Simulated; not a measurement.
# InP (F-43m): converging the G0W0 gap, part 2 of 2

Aim: see how the G0W0 gap of InP (F-43m) on PBE moves with empty bands and screening cutoff, and what each rung costs.

G0W0 on PBE, plane waves, PAW. Known limits of the many-body steps: not at the basis limit; no spin-orbit coupling.

So far. Step 2 (210 empty bands, screening to 150 eV): The gap on the mesh goes from 0.69 eV to 1.21 eV, a correction of +0.52 eV. Between the two edge states, bare exchange in place of the xc potential would open the gap by 5.07 eV, and correlation takes back 4.56 eV. Step 3 (453 empty bands, screening to 250 eV): Against the run with 8×8×8 mesh, 210 empty bands, screening to 150 eV, hard PAW files, the gap moves by −0.014 eV.

## 4. 849 empty bands, screening to 380 eV

input.yaml reads:

```yaml
crystal:
  lattice:
    - [0.0, 2.93435, 2.93435]
    - [2.93435, 0.0, 2.93435]
    - [2.93435, 2.93435, 0.0]
  atoms:
    - { symbol: In, position: [0.0, 0.0, 0.0] }
    - { symbol: P, position: [0.25, 0.25, 0.25] }
kpoints:
  mp_grid: { grid: [8, 8, 8] }
hamiltonian:
  xc: pbe
  pseudopotentials: { kind: paw, source: dft }
scf:
  occupations: { method: fixed }
gw:
  n_empty_bands: 849
  ecut_chi: 380
  qp_bands: [v2, c2]
  qp_kpoints: band_edges
  screening: { model: contour_deformation }
```

Launch:

```
$ dft run input.yaml --threads 3 --pin off --max-ram 92160MiB --backend cuda --events-out ev --progress --plain --runs-dir out --devices 1 --max-vram 13GiB
```

Numbers of over 12 decimals in the logs are rounded to 6 here.

The log of the run:

```text
GPUs: using 1 of 1 available (devices: 1).
[...]
GPU FFT provider: cuFFT
GPU libraries: cuBLAS 13.8.2, cuFFT 12.4.0, cuSOLVER 12.3.4
Crystal: 2 atoms, lattice volume = 50.532 Å³
Basis set: ecut = 710 eV, 2109 PW (Γ)
Bands: 17, of which v1, the nominal top of the filled ones, is band 13 counted from 1 (12 counted from 0)
Symmetry: 24 space group operations
[...]
k-points: 29 of 512 (time reversal used)
[...]
27    15     11.0535    -8.1371    -4.3347   -12.4621  0.7538    11.0439    11.0439  root
    28    12      5.0181   -15.3199     2.2094   -12.3682  0.7043     4.2914     4.2758  root ?
    28    13      5.0609   -14.6379     2.0647   -11.8416  0.7086     4.3406     4.3293  root ?
    28    14     12.2432    -6.9487    -4.3884   -11.2294  0.7439    12.1361    12.1356  root
    28    15     12.3175    -9.0174    -5.0944   -14.2075  0.7191    12.4136    12.4132  root
[key lines of the parts left out:]
SCF converged after 7 iterations
Free energy (F): -9723.362791 eV
Fermi energy:    7.951817 eV
```

It took 7.8 min on 1 × NVIDIA H100 80GB HBM3 (shared by 6 runs) with 3 threads of AMD EPYC 7R13 (Zen 3), shared host; peak memory 6.8 GiB.

Numbers from this step:

```yaml
bands_summed: 862
rpa_eps_infinity_on_this_mesh_eigenvalues: 14.25, 14.25, 14.25
plane_waves_in_the_screening_matrix: 869
g0w0_gap_on_the_mesh: 1.193 eV
k_of_the_valence_top: 0, 0, 0
k_of_the_conduction_bottom: 0, 0, 0
starting_gap_on_the_mesh: 0.6931 eV
least_direct_g0w0_gap_on_the_computed_points: 1.193 eV
```

Against the run with 8×8×8 mesh, 453 empty bands, screening to 250 eV, hard PAW files, the gap moves by −0.003 eV.

## 5. Changing the k mesh: 10×10×10 mesh, 210 empty bands, screening to 150 eV, hard PAW files

Only the mesh changes. It samples the long-range screening, which converges on its own terms. Bands and cutoff differ from the step before, so it is read against an earlier run that matches them.

input.yaml: that of step 4 with these lines changed.

```diff
@@ -9,3 +9,3 @@
 kpoints:
-  mp_grid: { grid: [8, 8, 8] }
+  mp_grid: { grid: [10, 10, 10] }
 hamiltonian:
@@ -16,4 +16,4 @@
 gw:
-  n_empty_bands: 849
-  ecut_chi: 380
+  n_empty_bands: 210
+  ecut_chi: 150
   qp_bands: [v2, c2]
```

The log of the run:

```text
GPUs: using 1 of 1 available (devices: 1).
[...]
GPU FFT provider: cuFFT
GPU libraries: cuBLAS 13.8.2, cuFFT 12.4.0, cuSOLVER 12.3.4
Crystal: 2 atoms, lattice volume = 50.532 Å³
Basis set: ecut = 710 eV, 2109 PW (Γ)
Bands: 17, of which v1, the nominal top of the filled ones, is band 13 counted from 1 (12 counted from 0)
Symmetry: 24 space group operations
[...]
k-points: 47 of 1000 (time reversal used)
[...]
34    13      6.5577   -15.7432     1.5890   -13.5769  0.7386     5.9572     5.9804  root ?
[...]
46    12      5.0722   -15.3199     2.3056   -12.4043  0.7102     4.4258     4.4622  root
    46    13      5.1079   -14.6894     2.1676   -11.9140  0.7142     4.4637     4.5001  root
    46    14     11.7426    -6.9206    -4.1793   -11.0788  0.7573    11.7215    11.7215  root
    46    15     11.9782    -8.6033    -4.6930   -13.4836  0.7368    12.1669    12.1655  root
[key lines of the parts left out:]
SCF converged after 7 iterations
Free energy (F): -9723.364482 eV
Fermi energy:    7.950568 eV
```

Run time: 1.9 min. Hardware: 1 × NVIDIA H100 80GB HBM3 (shared by 6 runs) with 3 threads; peak memory 2.1 GiB; 3.8 min of CPU time.

Numbers from this step:

```
bands summed                                 : 223
RPA ε∞ on this mesh (eigenvalues)            : 12.10, 12.10, 12.10
plane waves in the screening matrix          : 181
G0W0 gap on the mesh                         : 1.224 eV
k of the valence top                         : 0, 0, 0
k of the conduction bottom                   : 0, 0, 0
starting gap on the mesh                     : 0.6935 eV
least direct G0W0 gap on the computed points : 1.224 eV
```

Against the run with 8×8×8 mesh, 210 empty bands, screening to 150 eV, hard PAW files, the gap moves by +0.014 eV.

## 6. Convergence and cost

Times are wall times on 1 × NVIDIA H100 80GB HBM3 (shared by 6 runs) with 3 threads of AMD EPYC 7R13 (Zen 3), shared host. The host was busy with other work, so they are no guide to cost.

| mesh | files | frequency | bands summed | cutoff (eV) | start (eV) | G0W0 (eV) | time | host memory (GiB) |
| --- | --- | --- | --- | --- | --- | --- | --- | --- |
| 8×8×8 | hard PAW | contour deformation | 223 | 150 | 0.693 | 1.210 | 55 s | 1.7 |
| 8×8×8 | hard PAW | contour deformation | 466 | 250 | 0.693 | 1.196 | 2.6 min | 3.1 |
| 8×8×8 | hard PAW | contour deformation | 862 | 380 | 0.693 | 1.193 | 7.8 min | 6.8 |
| 10×10×10 | hard PAW | contour deformation | 223 | 150 | 0.693 | 1.224 | 1.9 min | 2.1 |

How the two edges are built up, in eV (the quasiparticle level is the starting level plus Σx plus Σc less Vxc):

| run | edge | start | Σx | Σc | Vxc | Z | QP |
| --- | --- | --- | --- | --- | --- | --- | --- |
| 223 bands | valence top | 7.95 | -16.58 | 1.03 | -15.07 | 0.74 | 7.47 |
| 223 bands | conduction bottom | 8.64 | -10.52 | -3.53 | -14.08 | 0.77 | 8.68 |
| 466 bands | valence top | 7.95 | -16.58 | 0.94 | -15.07 | 0.74 | 7.39 |
| 466 bands | conduction bottom | 8.64 | -10.52 | -3.63 | -14.08 | 0.77 | 8.58 |
| 862 bands | valence top | 7.95 | -16.58 | 0.91 | -15.07 | 0.74 | 7.35 |
| 862 bands | conduction bottom | 8.64 | -10.52 | -3.66 | -14.08 | 0.77 | 8.55 |

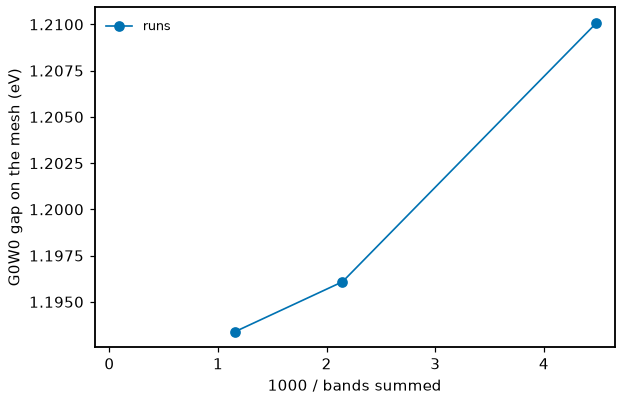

The gap against one over the number of bands.

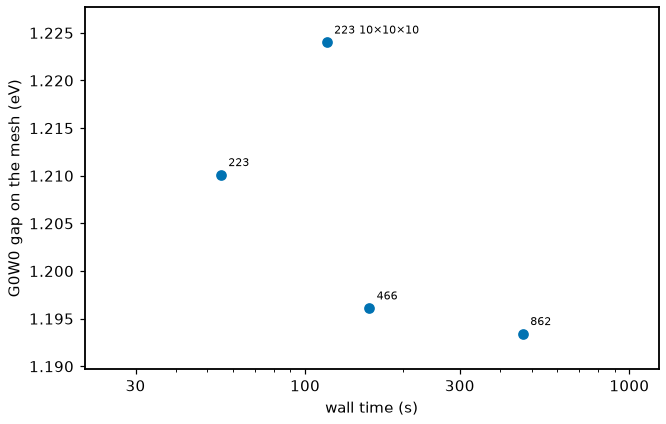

Result against wall time.

## 7. Results

```yaml
223_bands_150_ev: 1.210 eV
466_bands_250_ev: 1.196 eV
862_bands_380_ev: 1.193 eV
mesh_and_start: 8×8×8, PBE
```

From 223 to 862 bands the gap moves by −0.02 eV while the time grows 8.5-fold. Σc changes by −0.12 eV at the valence top and −0.13 eV at the conduction bottom, so the levels themselves move more than the gap between them. On the 10×10×10 mesh in place of 8×8×8 the gap differs by +0.01 eV, of which +0.0004 eV is already in the start. Gaps are over the mesh's points; an edge off the mesh would be missed. The many-body steps are scalar-relativistic: spin-orbit coupling is not in them. The program marks a band-edge row as in doubt, so the gap is less sure than its digits.

[Paths, hosts, dates, memory and timing lines, banners, echoed tables and standing remarks are left out of the program output.]

[Logs are printed without paths, hosts, clocks, repeated set-up lines and the standing remarks that a program may print on its own settings, such as how far it seeks lower states.]

[Runs of the session that timed out or met a known fault of the program may be left out.]

[Cells called generated may have been cut or substituted from an entry of the Crystallography Open Database or the Materials Project.]

[Hosts, paths, dates, database ids (printed as entryN), source tags and the programs' standing remarks are cut or masked in the printed files.]
